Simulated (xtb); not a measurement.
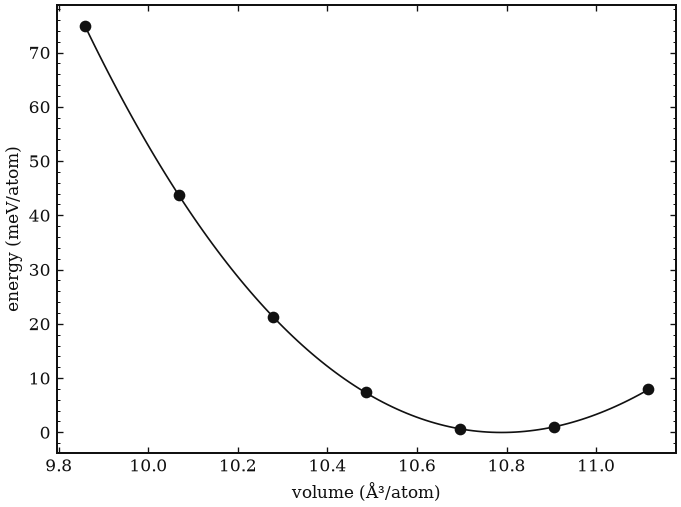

Energy against volume for SiC, space group P6_3mc (No. 186).

A third-order Birch–Murnaghan fit gives V0 = 10.79 Å³/atom, B0 = 265 GPa and B′ = 3.1. The energy is 74.96 meV/atom at volume 9.86 Å³/atom and 7.94 meV/atom at 11.12 Å³/atom; the lowest computed point is at volume 10.70 Å³/atom (0.63 meV/atom), and no other minimum shows.

How it was computed, with xtb 6.7.1: interatomic potential or force field; energies at scaled volumes of the given cell, shape and fractions fixed, counted from the fit's minimum, third-order Birch-Murnaghan fit.

method GFN-FF; potentials GFN FF.

Structure:
```xyz
12
Lattice="3.0950 0.0000 0.0000 -1.5475 2.6803 0.0000 0.0000 0.0000 15.1700" Properties=species:S:1:pos:R:3 pbc="T T T"
Si    1.5475    0.8934    6.9524
Si    0.0000    1.7869   14.5374
Si    1.5475    0.8934   12.0101
Si    0.0000    1.7869    4.4251
Si    0.0000    0.0000    9.4812
Si    0.0000    0.0000    1.8962
C     1.5475    0.8934    5.0562
C     0.0000    1.7869   12.6412
C     1.5475    0.8934   10.1138
C     0.0000    1.7869    2.5288
C     0.0000    0.0000    7.5850
C     0.0000    0.0000    0.0000
```

Keep in mind: periodic GFN-FF energy per atom depends on the supercell; shape and atomic fractions are frozen while scaling, which makes layered, chain and framework solids too stiff.

Input of the run:
```
SiC
1.0
    3.0950000000      0.0000000000      0.0000000000
   -1.5475000000      2.6803486247      0.0000000000
    0.0000000000      0.0000000000     15.1700000000
Si C
6 6
Direct
    0.6666666667      0.3333333333      0.4583000000
    0.3333333333      0.6666666667      0.9583000000
    0.6666666667      0.3333333333      0.7917000000
    0.3333333333      0.6666666667      0.2917000000
    0.0000000000      0.0000000000      0.6250000000
    0.0000000000      0.0000000000      0.1250000000
    0.6666666667      0.3333333333      0.3333000000
    0.3333333333      0.6666666667      0.8333000000
    0.6666666667      0.3333333333      0.6667000000
    0.3333333333      0.6666666667      0.1667000000
    0.0000000000      0.0000000000      0.5000000000
    0.0000000000      0.0000000000      0.0000000000
```

Run as:
```bash
xtb POSCAR --gfnff --grad
# again on the cell scaled to each volume, in the same folder, so with the first run's topology
```

The xtb run behind this took 0.31 s of wall time on one thread of Arm Neoverse V1. The host was shared with other jobs, which can slow a run.
